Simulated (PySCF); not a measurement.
**CH2O− (SMILES [CH2][O-]) at UM06-2X/STO-3G**

Aim: the energy change on altering one bond length of CH2O− at UM06-2X/STO-3G, from 2 runs. 

The calculation is run with PySCF 2.14.0.

### Step 1. The system as given

CH2O−: 4 atoms, total charge -1, spin state doublet. SMILES: `[CH2][O-]`. The coordinates come from a GFN2-xTB relaxation.

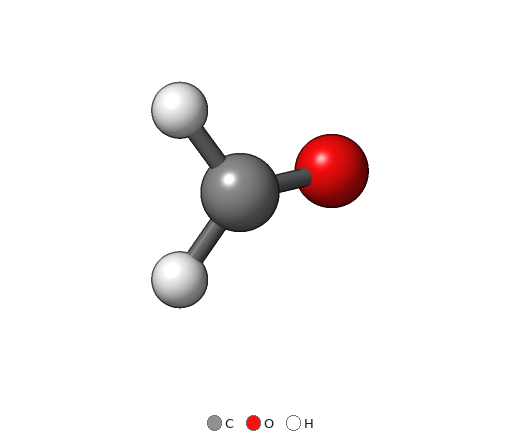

Viewed from a chosen angle; carbon grey, oxygen red, hydrogen white.

### Step 2. The energy at UM06-2X/STO-3G

Input file run.py:

```python
from pyscf import gto, dft

mol = gto.Mole()
mol.atom = 'C 0.036110 -0.032540 -0.180550; O 1.007360 0.694860 0.314680; H -0.979250 0.436130 -0.296840; H -0.064230 -1.098450 0.162710'
mol.spin = 1
mol.charge = -1
mol.basis = 'sto-3g'
mol.max_memory = 1860
mol.verbose = 3
mol.build()

mf = dft.UKS(mol, xc='m06-2x')
mf.grids.level = 5
mf.conv_tol = 1e-10
mf.kernel()
if not mf.converged:
    mf = mf.newton().run(mf.mo_coeff, mf.mo_occ)

etot = mf.e_tot
print('E = %.10f Eh' % etot)
```

Launch:

```bash
$ OMP_NUM_THREADS=1 python run.py
```

What it wrote:

```text
WARN: HOMO -0.031998836156958 >= LUMO -0.0319988361569579

converged SCF energy = -112.737604469211  <S^2> = 0.75150414  2S+1 = 2.0015036
E = -112.7376044692 Eh
```

It took 6 s on 1 thread of Arm Neoverse N1, shared host; peak memory 0.19 GiB.

### Step 3. The distorted shape at the same level

Input file input.py:

```python
from pyscf import gto, dft

mol = gto.M(
    atom='C -0.158119 -0.178004 -0.279585; O 1.007360 0.694860 0.314680; H -1.173479 0.290666 -0.395875; H -0.258459 -1.243914 0.063675',
    basis='sto-3g',
    spin=1,
    verbose=4,
    charge=-1,
    max_memory=1860,
)

ks = dft.UKS(mol)
ks.xc = 'm06-2x'
ks.conv_tol = 1e-10
ks.grids.level = 5
ks.kernel()
if not ks.converged:
    ks = ks.newton().run(ks.mo_coeff, ks.mo_occ)

etot = ks.e_tot
print('E = %.10f Eh' % etot)
```

Launch:

```bash
$ OMP_NUM_THREADS=1 python input.py
```

What it wrote:

```text
PySCF version 2.14.0

[INPUT] num. atoms = 4
[INPUT] num. electrons = 17
[INPUT] charge = -1
[INPUT] spin (= nelec alpha-beta = 2S) = 1
[INPUT] symmetry False subgroup None
[INPUT] Mole.unit = angstrom
[INPUT] Symbol           X                Y                Z      unit          X                Y                Z       unit  Magmom
[INPUT]  1 C     -0.158119000000  -0.178004000000  -0.279585000000 AA   -0.298801605090  -0.336378809077  -0.528339078537 Bohr   0.0
[INPUT]  2 O      1.007360000000   0.694860000000   0.314680000000 AA    1.903634508842   1.313095094915   0.594659016878 Bohr   0.0
[INPUT]  3 H     -1.173479000000   0.290666000000  -0.395875000000 AA   -2.217553922928   0.549279133723  -0.748095329562 Bohr   0.0
[INPUT]  4 H     -0.258459000000  -1.243914000000   0.063675000000 AA   -0.488416724429  -2.350656782512   0.120328310982 Bohr   0.0

nuclear repulsion = 25.721108999073
number of shells = 8
number of NR pGTOs = 36
number of NR cGTOs = 12
basis = sto-3g
ecp = {}

******** <class 'pyscf.dft.uks.UKS'> ********
method = UKS
initial guess = minao
damping factor = 0
level_shift factor = 0
DIIS = <class 'pyscf.scf.diis.CDIIS'>
diis_start_cycle = 1
diis_space = 8
diis_damp = 0
SCF conv_tol = 1e-10
SCF conv_tol_grad = None
SCF max_cycles = 50
direct_scf = True
direct_scf_tol = 1e-13
number electrons alpha = 9  beta = 8
XC library pyscf.dft.libxc version 7.0.0
    S. Lehtola, C. Steigemann, M. J.T. Oliveira, and M. A.L. Marques.,  SoftwareX 7, 1–5 (2018)
XC functionals = m06-2x
    Y. Zhao and D. G. Truhlar.,  Theor. Chem. Acc. 120, 215 (2008)
    Y. Zhao and D. G. Truhlar.,  Theor. Chem. Acc. 120, 215 (2008)
radial grids:
    Treutler-Ahlrichs [JCP 102, 346 (1995); DOI:10.1063/1.469408] (M4) radial grids

becke partition: Becke, JCP 88, 2547 (1988); DOI:10.1063/1.454033
pruning grids: <function nwchem_prune>
grids dens level: 5
symmetrized grids: False
atomic radii adjust function: <function treutler_atomic_radii_adjust>
small_rho_cutoff = 0
Set gradient conv threshold to 1e-05
tot grids = 133040
init E= -112.511825954257
[... the frontier-level lines of each cycle are left out ...]


cycle= 1 E= -112.480103007316  delta_E= 0.0317  |g|= 0.446  |ddm|= 1.74
cycle= 2 E= -112.238075149412  delta_E= 0.242  |g|= 0.835  |ddm|= 1.75
cycle= 3 E= -112.689875735859  delta_E= -0.452  |g|= 0.0767  |ddm|= 1.05
cycle= 4 E= -112.694695487371  delta_E= -0.00482  |g|= 0.0309  |ddm|= 0.134
cycle= 5 E= -112.69544975825  delta_E= -0.000754  |g|= 0.0151  |ddm|= 0.0418
cycle= 6 E= -112.695817544972  delta_E= -0.000368  |g|= 0.00291  |ddm|= 0.0547
cycle= 7 E= -112.695838121368  delta_E= -2.06e-05  |g|= 0.000815  |ddm|= 0.0139
cycle= 8 E= -112.695839464909  delta_E= -1.34e-06  |g|= 0.000151  |ddm|= 0.00351
cycle= 9 E= -112.695839546536  delta_E= -8.16e-08  |g|= 3.25e-05  |ddm|= 0.000938
cycle= 10 E= -112.695839548815  delta_E= -2.28e-09  |g|= 9.11e-06  |ddm|= 0.00014
cycle= 11 E= -112.69583954898  delta_E= -1.66e-10  |g|= 1.74e-06  |ddm|= 4.09e-05
cycle= 12 E= -112.695839548988  delta_E= -7.45e-12  |g|= 6.75e-07  |ddm|= 8.72e-06
Extra cycle  E= -112.695839548988  delta_E= -4.55e-13  |g|= 5.97e-07  |ddm|= 1.98e-06
converged SCF energy = -112.695839548988  <S^2> = 0.75119544  2S+1 = 2.0011951
E = -112.6958395490 Eh
```

It took 6.6 s on 1 thread of Arm Neoverse N1, shared host; peak memory 0.19 GiB.

### Step 4. Results

Level: UM06-2X/STO-3G.

```
                                                         quantity          value
                                        first shape: total energy  -112.73760 Eh
                  first shape: HOMO energy (highest over α and β)        8.02 eV
                   first shape: LUMO energy (lowest over α and β)       15.97 eV
                                                first shape: ⟨S²⟩          0.752
                                    distorted shape: total energy  -112.69584 Eh
              distorted shape: HOMO energy (highest over α and β)        6.67 eV
               distorted shape: LUMO energy (lowest over α and β)       14.27 eV
                                            distorted shape: ⟨S²⟩          0.751
energy change with the C1–O2 bond stretched from 1.311 to 1.573 Å       1.136 eV
```

**Reading.** With the C1–O2 bond stretched from 1.311 to 1.573 Å the energy rises by 1.14 eV (26 kcal/mol). The first shape isn't relaxed at this level, so the change isn't measured from a minimum. The HOMO of this anion lies above zero, so its frontier levels hang on the basis. The HOMO (first shape) lies at positive energy, 8.02 eV: either the electron is unbound or self-interaction and a compact basis push the level up; values depend on the basis. The HOMO (distorted shape) lies at positive energy, 6.67 eV: either the electron is unbound or self-interaction and a compact basis push the level up; values depend on the basis.
